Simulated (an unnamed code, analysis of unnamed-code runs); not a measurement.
## Reproducing a measured optical absorption band: F centre in BaF2

How near does this set-up come to the measured optical absorption band? Subject: F centre in BaF2. Set-up: PBEsol, 96-site cell, PBEsol lattice, 420 eV, k: the zone centre alone. The model is a cell of 96 host atoms with 1 F taken out. The excitation energy is a difference of total energies with one electron moved up within one spin channel. A local or semilocal functional is the cheapest first rung.

Measured beforehand: Vertical absorption energy: 2.03 eV, by optical absorption (quoted in “Electron-hole and exciton processes in CaF2, SrF2, and BaF2 crystals (Review)”, 2024, P.A. Rodnyi, quoting earlier work (2008)). The calculation is set beside it at the end.

Calculated with the unnamed code; plane-wave PAW DFT, PBEsol; relaxation of all atoms of a defect supercell.

**1. Set-up**

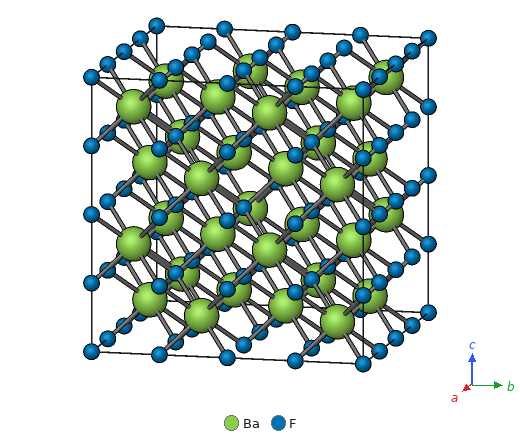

The starting structure, seen slightly off an axis (barium green, fluorine blue). Bonds to atoms that aren't drawn are left out. Some periodic images of atoms are drawn too.

The cell holds 95 atoms: 32 Ba and 63 F. Its edges and angles: a = 12.276 Å, b = 12.276 Å, c = 12.276 Å, α = 90.0°, β = 90.0°, γ = 90.0°. It derives from BaF2 (space group Fm-3m). Nearest the centre at fractional (0.375, 0.375, 0.375): Ba15 at 2.66 Å, Ba84 at 2.66 Å, Ba49 at 2.66 Å, Ba26 at 2.66 Å, F19 at 3.07 Å, F7 at 3.07 Å, F6 at 3.07 Å, F8 at 3.07 Å.

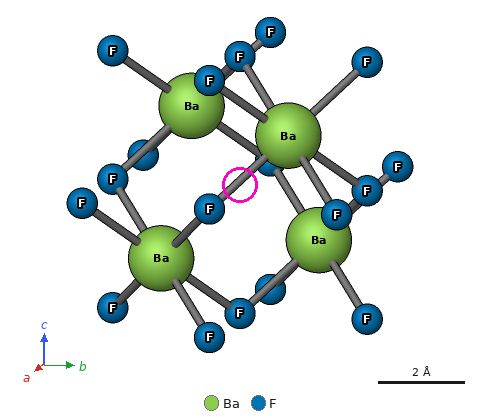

The atoms within 5 Å of the centre. A ring marks the centre wherever it is empty.

The host's primitive cell comes from a first run (plane-wave PAW DFT, PBEsol; relaxation of the host's cell and atoms): vectors of 4.340, 4.340 and 4.340 Å. That is 19.27 Å³ an atom, 3.0 % under the diffraction cell's volume. The supercell is built on it.

**2. Relaxation, charge 0**

Every later number rests on the structure around the defect, so the atoms are relaxed at the host's lattice first.

relax/input.yaml

```yaml
relax:
  f_tol: 0.02
  max_steps: 80
  escape_saddle: false
crystal:
  lattice:
    - [12.27562132, 0.0, 0.0]
    - [0.0, 12.27562132, 0.0]
    - [0.0, 0.0, 12.27562132]
  atoms:
    - { symbol: Ba, position: [0.0, 0.0, 0.0] }
    - { symbol: Ba, position: [0.0, 0.25, 0.25] }
    - { symbol: Ba, position: [0.25, 0.0, 0.25] }
    - { symbol: Ba, position: [0.25, 0.25, 0.0] }
    - { symbol: F, position: [0.125, 0.125, 0.125] }
    - { symbol: F, position: [0.125, 0.375, 0.375] }
    - { symbol: F, position: [0.375, 0.125, 0.375] }
    - { symbol: F, position: [0.375, 0.375, 0.125] }
    - { symbol: F, position: [0.125, 0.125, 0.375] }
    - { symbol: F, position: [0.125, 0.375, 0.125] }
    - { symbol: F, position: [0.375, 0.125, 0.125] }
[... 3 atom lines left out ...]
    - { symbol: Ba, position: [0.25, 0.25, 0.5] }
    - { symbol: F, position: [0.125, 0.125, 0.625] }
[... 2 atom lines left out ...]
    - { symbol: F, position: [0.375, 0.375, 0.625] }
[... 1 atom line left out ...]
    - { symbol: F, position: [0.125, 0.375, 0.625] }
    - { symbol: F, position: [0.375, 0.125, 0.625] }
    - { symbol: F, position: [0.375, 0.375, 0.875] }
[... 2 atom lines left out ...]
    - { symbol: Ba, position: [0.25, 0.5, 0.25] }
[... 1 atom line left out ...]
    - { symbol: F, position: [0.125, 0.625, 0.125] }
[... 1 atom line left out ...]
    - { symbol: F, position: [0.375, 0.625, 0.375] }
[... 1 atom line left out ...]
    - { symbol: F, position: [0.125, 0.625, 0.375] }
[... 1 atom line left out ...]
    - { symbol: F, position: [0.375, 0.625, 0.125] }
    - { symbol: F, position: [0.375, 0.875, 0.375] }
    - { symbol: Ba, position: [0.0, 0.5, 0.5] }
[... 1 atom line left out ...]
    - { symbol: Ba, position: [0.25, 0.5, 0.75] }
    - { symbol: Ba, position: [0.25, 0.75, 0.5] }
    - { symbol: F, position: [0.125, 0.625, 0.625] }
[... 5 atom lines left out ...]
    - { symbol: F, position: [0.375, 0.625, 0.625] }
[... 2 atom lines left out ...]
    - { symbol: Ba, position: [0.5, 0.25, 0.25] }
[... 2 atom lines left out ...]
    - { symbol: F, position: [0.625, 0.125, 0.125] }
    - { symbol: F, position: [0.625, 0.375, 0.375] }
[... 2 atom lines left out ...]
    - { symbol: F, position: [0.625, 0.125, 0.375] }
    - { symbol: F, position: [0.625, 0.375, 0.125] }
[... 1 atom line left out ...]
    - { symbol: F, position: [0.875, 0.375, 0.375] }
    - { symbol: Ba, position: [0.5, 0.0, 0.5] }
    - { symbol: Ba, position: [0.5, 0.25, 0.75] }
[... 1 atom line left out ...]
    - { symbol: Ba, position: [0.75, 0.25, 0.5] }
    - { symbol: F, position: [0.625, 0.125, 0.625] }
[... 4 atom lines left out ...]
    - { symbol: F, position: [0.625, 0.375, 0.625] }
[... 2 atom lines left out ...]
    - { symbol: Ba, position: [0.5, 0.5, 0.0] }
    - { symbol: Ba, position: [0.5, 0.75, 0.25] }
    - { symbol: Ba, position: [0.75, 0.5, 0.25] }
[... 1 atom line left out ...]
    - { symbol: F, position: [0.625, 0.625, 0.125] }
[... 3 atom lines left out ...]
    - { symbol: F, position: [0.625, 0.625, 0.375] }
[... 3 atom lines left out ...]
    - { symbol: Ba, position: [0.5, 0.5, 0.5] }
[... 3 atom lines left out ...]
    - { symbol: F, position: [0.625, 0.625, 0.625] }
[... 6 atom lines left out ...]
    - { symbol: F, position: [0.875, 0.875, 0.875] }
basis:
  ecutwfc: 420
  xc_grid: 2
hamiltonian:
  xc: pbesol
kpoints:
  mp_grid: { grid: [1, 1, 1] }
magnetization:
  spin_polarized: true
  initial_magnetization: 1
  spin_locking: { lock_magnetization: hard }
scf:
  occupations: { method: fermi_dirac, width: 0.01 }
  max_iter: 120
output:
  forces: true
checkpoint:
  write: "../relax.run"
  compress: false
  write_wavefunctions: true
  write_every: 100000
```

Launch:

```console
> dft run input.yaml --threads 2 --pin off --max-ram 4710MiB --backend cpu --events-out ev --progress --plain --runs-dir out
```

Numbers of over 12 decimals in the logs are rounded to 6 here.

Output:

```text
[... repeated set-up lines and file paths are left out, and long positions are rounded to six places ...]
Engine: dft, aarch64-unknown-linux-gnu
Pseudopotentials: kind: paw
Pseudopotential: Ba, paw, valence charge 10, recommended cutoff 420 eV (normal), Ba.paw
Pseudopotential: F, paw, valence charge 7, recommended cutoff 420 eV (normal), F.paw
Functional definition: PBEsol
  exchange = pbesol_x
  correlation = pbesol_c
Crystal: 95 atoms, lattice volume = 1849.824 Å³
Basis set: ecut = 420 eV, 36137 PW (Γ), exchange–correlation on 180×180×180 points (8 copies of the dense FFT grid, shifted against one another)
Bands: 476, of which v1, the nominal top of the filled ones, is band 381 counted from 1 (380 counted from 0)
Symmetry: 24 space group operations
Space group: P-43m (ITA 215), of the structure as read, at distance tolerance 1.2e-4 Å
Magnetic group: BNS 215.70 (UNI 1572), of the structure as read, at distance tolerance 1.2e-4 Å
k-points: 1
Non-local potential: Ba, projectors of the file, l = 0: 3, l = 1: 2, l = 2: 2, l = 3: 2
Non-local potential: F, projectors of the file, l = 0: 2, l = 1: 2, l = 2: 1
PAW form: soft (Blöchl's): semilocal exchange-correlation on the pseudo side does not see the compensation charge
PAW frozen core: Ba, regenerated for the run's functional, and the local potential with it (the file was generated under x = pbe(κ = 0.804, μ = 0.219515), c = pbe(β = 0.066725))
PAW frozen core: F, regenerated for the run's functional, and the local potential with it (the file was generated under x = pbe(κ = 0.804, μ = 0.219515), c = pbe(β = 0.066725))
PAW one-centre angular grid: Ba, 194 points (default); XC on 64 Gauss nodes
PAW one-centre angular grid: F, 110 points (default); XC on 64 Gauss nodes
Initial density: superposition of atomic densities (chi_scale 0.1, normalization cell, long waves kept (reshape's long-wave potential 0.37 eV rms))
Starting moments: Σ|m| = 1 μB on 95 of 95 sites
Initial wavefunctions: pseudopotential atomic-orbital guess
Functional: x = pbesol(κ = 0.804, μ = 0.123457), c = pbesol(β = 0.046)
SCF iter   1: F=—  HF=-238331.185083 eV  |F-HF|=—  |Δ(HF+E_count)|=         —  Δρ=8.02e-2 (↑8.02e-2 ↓7.94e-2)  dr2=4.19e2  dr2_m=5.50e-2  M=1.000 μB ∫|m|=1.094 μB  β_m=0.30  ethr=3.10e-3  ⟨swp⟩=9.5  Hψ=5584  notcnv=0  defer=124
preconditioner: auto → Resta (q_TF=auto, 2.353 Å⁻¹)  ε∞=4.0  [insulator: Δε(μ)=1.212 eV  Ē_g=13.170 eV  σ=0.010 eV  W_gap=1.00  n_scr=436 (ndim 8)  ℏωp=22.8 eV  f_vac=0.000  D(μ)=0.00/eV (n_scr^D=0)  ε∞_Penn≈4.0]
spin=Collinear: Resta preconditioning applied to the charge; magnetization (m = ρ↑ − ρ↓) channel mixes plain (no charge-response kernel on spin).
SCF iter   2: F=—  HF=-238239.690799 eV  |F-HF|=—  |Δ(HF+E_count)|=    9.15e1  Δρ=1.87e-2 (↑1.87e-2 ↓1.82e-2)  dr2=4.93e1  dr2_m=3.33e-2  M=1.000 μB ∫|m|=1.064 μB  β_m=0.35  ethr=3.10e-3  ⟨swp⟩=4.0  Hψ=2458  notcnv=0  defer=182
SCF iter   3: F=—  HF=-238228.848700 eV  |F-HF|=—  |Δ(HF+E_count)|=    1.08e1  Δρ=1.03e-2 (↑1.03e-2 ↓1.03e-2)  dr2=1.74e1  dr2_m=1.18e-2  M=1.000 μB ∫|m|=1.049 μB  β_m=0.67  ethr=3.10e-3  ⟨swp⟩=3.5  Hψ=1536  notcnv=0  defer=182
SCF iter   4: F=—  HF=-238223.312241 eV  |F-HF|=—  |Δ(HF+E_count)|=    5.54e0  Δρ=3.14e-3 (↑3.13e-3 ↓3.14e-3)  dr2=8.27e-1  dr2_m=7.64e-4  M=1.000 μB ∫|m|=1.053 μB  β_m=0.83  ethr=2.29e-3  ⟨swp⟩=4.5  Hψ=1880  notcnv=0  defer=183
SCF iter   5: F=—  HF=-238223.622608 eV  |F-HF|=—  |Δ(HF+E_count)|=   3.10e-1  Δρ=2.32e-3 (↑2.32e-3 ↓2.29e-3)  dr2=2.80e-1  dr2_m=5.66e-5  M=1.000 μB ∫|m|=1.022 μB  β_m=0.76  ethr=1.09e-4  ⟨swp⟩=4.0  Hψ=1536  notcnv=0  defer=183
SCF iter   6: F=—  HF=-238223.666663 eV  |F-HF|=—  |Δ(HF+E_count)|=   4.41e-2  Δρ=7.84e-4 (↑7.84e-4 ↓7.46e-4)  dr2=3.66e-2  dr2_m=2.48e-5  M=1.000 μB ∫|m|=1.026 μB  β_m=0.76  ethr=3.68e-5  ⟨swp⟩=4.5  Hψ=1652  notcnv=0  defer=182
SCF iter   7: F=—  HF=-238223.712882 eV  |F-HF|=—  |Δ(HF+E_count)|=   4.62e-2  Δρ=1.80e-4 (↑1.75e-4 ↓1.80e-4)  dr2=3.11e-3  dr2_m=3.90e-6  M=1.000 μB ∫|m|=1.022 μB  β_m=0.88  ethr=4.81e-6  ⟨swp⟩=4.5  Hψ=1488  notcnv=0  defer=182
SCF iter   8: F=—  HF=-238223.731263 eV  |F-HF|=—  |Δ(HF+E_count)|=   1.84e-2  Δρ=6.57e-5 (↑6.57e-5 ↓6.46e-5)  dr2=2.40e-4  dr2_m=3.07e-7  M=1.000 μB ∫|m|=1.020 μB  β_m=0.83  ethr=4.08e-7  ⟨swp⟩=4.0  Hψ=1658  notcnv=0  defer=182
SCF iter   9: F=—  HF=-238223.731730 eV  |F-HF|=—  |Δ(HF+E_count)|=   4.67e-4  Δρ=3.53e-5 (↑3.53e-5 ↓3.53e-5)  dr2=5.97e-5  dr2_m=8.19e-8  M=1.000 μB ∫|m|=1.020 μB  β_m=0.75  ethr=3.15e-8  ⟨swp⟩=2.5  Hψ=1477  notcnv=0  defer=182
SCF iter  10: F=-238223.731766 eV  HF=-238223.731764 eV  |F-HF|=1.65e-6  |Δ(HF+E_count)|=   3.46e-5  Δρ=6.69e-6 (↑6.44e-6 ↓6.69e-6)  dr2=2.71e-6  dr2_m=1.04e-8  M=1.000 μB ∫|m|=1.019 μB  ethr=1.31e-9  ⟨swp⟩=2.0  Hψ=3103  notcnv=0
SCF 1 converged in 10 iterations: F = -238223.731766 eV  dr2 = 2.71e-6
  greatest PAW one-centre occupation: 0.956 electrons in one spin orbital (limit 2), on the Ba atom at site 48 (counted from 0), in its partial waves of l = 0
relax step   1: F+E_penalty+E_count = -238223.73176591 eV  Δ(F+E_penalty+E_count) = +0.000e0 eV  max|allowed force component| = 1.653e-1 eV/Å  Δτ_max = 0.0000 Å  (10 SCF iters, dr2 threshold 1.00e-5 eV, accepted)
[... the SCF cycles and remarks between the steps are left out from here to the last step ...]
relax step   2: F+E_penalty+E_count = -238223.49770592 eV  Δ(F+E_penalty+E_count) = +2.341e-1 eV  max|allowed force component| = 4.604e-1 eV/Å  Δτ_max = 0.1932 Å  (10 SCF iters, dr2 threshold 1.71e-6 eV, rejected (line search))
relax step   3: F+E_penalty+E_count = -238223.76097158 eV  Δ(F+E_penalty+E_count) = -2.921e-2 eV  max|allowed force component| = 2.338e-2 eV/Å  Δτ_max = 0.0541 Å  (9 SCF iters, accepted)
SCF iter   1: F=—  HF=-238223.758414 eV  |F-HF|=—  |Δ(HF+E_count)|=         —  Δρ=1.21e-4 (↑1.21e-4 ↓1.19e-4)  dr2=1.75e-3  dr2_m=8.06e-6  M=1.000 μB ∫|m|=1.021 μB  β_m=0.30  ethr=2.47e-6  ⟨swp⟩=6.0  Hψ=2293  notcnv=0  defer=182
SCF iter   2: F=—  HF=-238223.758092 eV  |F-HF|=—  |Δ(HF+E_count)|=   3.21e-4  Δρ=8.03e-5 (↑8.03e-5 ↓7.80e-5)  dr2=8.34e-4  dr2_m=3.32e-6  M=1.000 μB ∫|m|=1.021 μB  β_m=0.61  ethr=2.30e-7  ⟨swp⟩=2.0  Hψ=1648  notcnv=0  defer=182
SCF iter   3: F=—  HF=-238223.757824 eV  |F-HF|=—  |Δ(HF+E_count)|=   2.68e-4  Δρ=1.59e-5 (↑1.49e-5 ↓1.59e-5)  dr2=1.71e-5  dr2_m=9.42e-8  M=1.000 μB ∫|m|=1.020 μB  β_m=0.63  ethr=1.10e-7  ⟨swp⟩=2.5  Hψ=1347  notcnv=0  defer=182
SCF iter   4: F=—  HF=-238223.761689 eV  |F-HF|=—  |Δ(HF+E_count)|=   3.86e-3  Δρ=8.05e-6 (↑7.68e-6 ↓8.05e-6)  dr2=3.92e-6  dr2_m=4.03e-8  M=1.000 μB ∫|m|=1.020 μB  β_m=0.65  ethr=2.25e-9  ⟨swp⟩=2.0  Hψ=1467  notcnv=0  defer=182
SCF iter   5: F=—  HF=-238223.761686 eV  |F-HF|=—  |Δ(HF+E_count)|=   2.21e-6  Δρ=1.46e-6 (↑1.27e-6 ↓1.46e-6)  dr2=2.32e-7  dr2_m=3.69e-9  M=1.000 μB ∫|m|=1.020 μB  β_m=0.77  ethr=5.15e-10  ⟨swp⟩=2.5  Hψ=1515  notcnv=0  defer=182
SCF iter   6: F=-238223.761686 eV  HF=-238223.761686 eV  |F-HF|=1.22e-8  |Δ(HF+E_count)|=   1.79e-8  Δρ=6.04e-7 (↑6.04e-7 ↓5.40e-7)  dr2=3.10e-8  dr2_m=1.08e-10  M=1.000 μB ∫|m|=1.020 μB  ethr=1.31e-11  ⟨swp⟩=3.5  Hψ=2483  notcnv=0
SCF 4 converged in 6 iterations: F = -238223.761686 eV  dr2 = 3.10e-8
relax step   4: F+E_penalty+E_count = -238223.76168644 eV  Δ(F+E_penalty+E_count) = -7.149e-4 eV  max|allowed force component| = 3.407e-3 eV/Å  Δτ_max = 0.0055 Å  (6 SCF iters, accepted)
NSCF: frozen V_eff on 1 k-points
the band table was solved once a step of the walk had ended and its energy, with any forces and stress, was formed, with the checks that follow a solve (3557 applications of the Hamiltonian). They found nothing against the state; [...]
SCF converged after 6 iterations
Stability checked in part: among states of this total moment the steps that led to this state did not find it unstable. No probe was made; neither looks for a lower state of another moment (fixed_total_moment; see scf.lower_state_search)
Magnetization: 1.0000 μB (381.0000 up, 380.0000 down)
Absolute magnetization: 1.0225 μB (∫|ρ↑−ρ↓|, with the PAW one-centre terms)
Spin contamination: 0.0007 ħ² per cell (⟨S²⟩ above its minimum at these occupations)
Per-site moments (μB) at R_I (Å): [(7.135120207461702e-5, 1.095720), (0.000335493, 1.095883), (0.000335493, 1.095883), [... 92 left out ...]
Free energy (F): -238223.761686 eV
Harris-Foulkes:  -238223.761686 eV  (|F-HF|=1.22e-8)
Internal energy: -238223.761686 eV  (E = F + TS)
E sigma→0 (E₀):  -238223.761686 eV
Fermi energy:    9.372423 (↑ 9.587279, ↓ 6.544779) eV
--- Per-component energies (eV) ---
  E_band       = -3113.587639
  E_kinetic    = 18448.536158
  E_local      = -48778.634519  (includes V_loc(G=0)·N_el)
  E_nonlocal   = 6508.810549
  E_hartree    = 18417.145702
  E_xc         = -10355.349102
  E_vxc        = -10806.843002  (∫ρ·V_xc dr)
  E_paw        = -176686.832359  (= ΣΔE_a)
  E_vpaw       = -5319.879915  (= ΣTr[D̂ρ^β])
  E_aug_tail   = 0.127785  (compensation charges beyond the density's cutoff)
  E_ewald      = -45785.085646
  E_core_change = 7.519747  (= ΣΔE_core)
  E_smearing   = -0.000000  (= −TS)
  E_closure    = 0.000000  (closes the sum)
  Σ components = -238223.761686   (vs F -238223.761686, Δ=0.00e0)
--- Forces (eV/Å), atoms counted from 1 ---
  atom   1  Ba    -0.00003530    -0.00003530    -0.00003530
  atom   2  Ba    -0.00098987    -0.00034791    -0.00034791
  [... 3 atoms left out ...]
  atom   6  F     -0.00265508     0.00000000     0.00000000
  atom   7  F      0.00000000    -0.00265508     0.00000000
  atom   8  F      0.00000000     0.00000000    -0.00265508
  [... 6 atoms left out ...]
  atom  15  Ba     0.00147312     0.00147312    -0.00147312
  [... 3 atoms left out ...]
  atom  19  F      0.00000000    -0.00000000     0.00265508
  [... 6 atoms left out ...]
  atom  26  Ba     0.00147312    -0.00147312     0.00147312
  [... 3 atoms left out ...]
  atom  30  F      0.00000000     0.00265508    -0.00000000
  [... 18 atoms left out ...]
  atom  49  Ba    -0.00147312     0.00147312     0.00147312
  [... 3 atoms left out ...]
  atom  53  F      0.00265508    -0.00000000     0.00000000
  [... 30 atoms left out ...]
  atom  84  Ba    -0.00147312    -0.00147312    -0.00147312
  [... 11 atoms left out ...]
  max |Σ_I F_I| component: 1.63e-18 eV/Å
--- Band table (eV) ---
  k-point 0 ↑: bands = ["-19.6381", "-19.4804", "-19.4804", "-19.4804", [... 468 left out ...] "13.2841", "13.2841", "13.2841", "13.2883"]
  k-point 0 ↓: bands = ["-19.6344", "-19.4731", "-19.4731", "-19.4731", [... 468 left out ...] "13.2894", "13.2989", "13.2989", "13.2989"]
--- Relaxed structure (4 steps of the walk, 3 accepted, 0 SCFs on fresh bases) ---
  F+E_penalty+E_count = -238223.76168644 eV   max|allowed force component| = 3.407e-3 eV/Å
  atoms:
    - { symbol: Ba, position: [2.961713669733958e-5, 2.9617136697339586e-5, 2.9617136697339535e-5] }
    - { symbol: Ba, position: [0.000274, 0.250070, 0.250070] }
    [... 3 atoms left out ...]
    - { symbol: F, position: [0.126211, 0.375000, 0.375000] }
    - { symbol: F, position: [0.375000, 0.126211, 0.375000] }
    - { symbol: F, position: [0.375000, 0.375000, 0.126211] }
    [... 6 atoms left out ...]
    - { symbol: Ba, position: [0.247713, 0.247713, 0.502287] }
    [... 3 atoms left out ...]
    - { symbol: F, position: [0.375000, 0.375000, 0.623789] }
    [... 6 atoms left out ...]
    - { symbol: Ba, position: [0.247713, 0.502287, 0.247713] }
    [... 3 atoms left out ...]
    - { symbol: F, position: [0.375000, 0.623789, 0.375000] }
    [... 18 atoms left out ...]
    - { symbol: Ba, position: [0.502287, 0.247713, 0.247713] }
    [... 3 atoms left out ...]
    - { symbol: F, position: [0.623789, 0.375000, 0.375000] }
    [... 30 atoms left out ...]
    - { symbol: Ba, position: [0.502287, 0.502287, 0.502287] }
    [... 11 atoms left out ...]
```

The job ended after 8.5 min (2 threads of Arm Neoverse V1, shared host; peak memory 3 GiB; 17 min of CPU time).

Relaxation path:

| step | energy less that of the first step (eV) | largest force component (eV/Å) |
| --- | --- | --- |
| 1 | 0.0000 | 0.1653 |
| 2 | 0.2341 | 0.4604 |
| 3 | -0.0292 | 0.0234 |
| 4 | -0.0299 | 0.0034 |

Relaxation step 2 was tried and not accepted.

Forces are held to the 24 operations that the run works with; a distortion that breaks them can't arise in this run.

The atoms that moved most (Å):

| atom | dx | dy | dz | length |
| --- | --- | --- | --- | --- |
| Ba84 | 0.028 | 0.028 | 0.028 | 0.049 |
| Ba15 | -0.028 | -0.028 | 0.028 | 0.049 |
| Ba49 | 0.028 | -0.028 | -0.028 | 0.049 |
| Ba26 | -0.028 | 0.028 | -0.028 | 0.049 |
| F88 | 0.016 | 0.016 | 0.016 | 0.027 |
| F16 | -0.016 | -0.016 | 0.016 | 0.027 |
| F52 | 0.016 | -0.016 | -0.016 | 0.027 |
| F28 | -0.016 | 0.016 | -0.016 | 0.027 |

Neighbours of the ideal centre at the end:

| atom | distance (Å) |
| --- | --- |
| Ba15 | 2.706 |
| Ba84 | 2.706 |
| Ba49 | 2.706 |
| Ba26 | 2.706 |
| F19 | 3.054 |
| F6 | 3.054 |
| F53 | 3.054 |
| F30 | 3.054 |
| F7 | 3.054 |
| F8 | 3.054 |

This step gave:

| Property | Result |
| --- | --- |
| free energy | -238223.7617 eV |
| total moment | 1 μB |
| integral of the absolute spin density | 1.022 μB |
| spin contamination | 6.77e-4 |

The relaxation ends 0.3 meV an atom lower, with a largest force component of 0.0034 eV/Å.

[end of part 1 of 2]

[Logs are printed without paths, hosts, clocks, repeated set-up lines and the standing remarks that a program may print on its own settings, such as how far it seeks lower states.]

[Hosts, paths, dates, database ids (printed as entryN), source tags and the programs' standing remarks are cut or masked in the printed files.]

[For some hosts the program warned that the k-mesh of the response run may be too coarse for force constants and the static dielectric constant; such warnings are not shown here.]
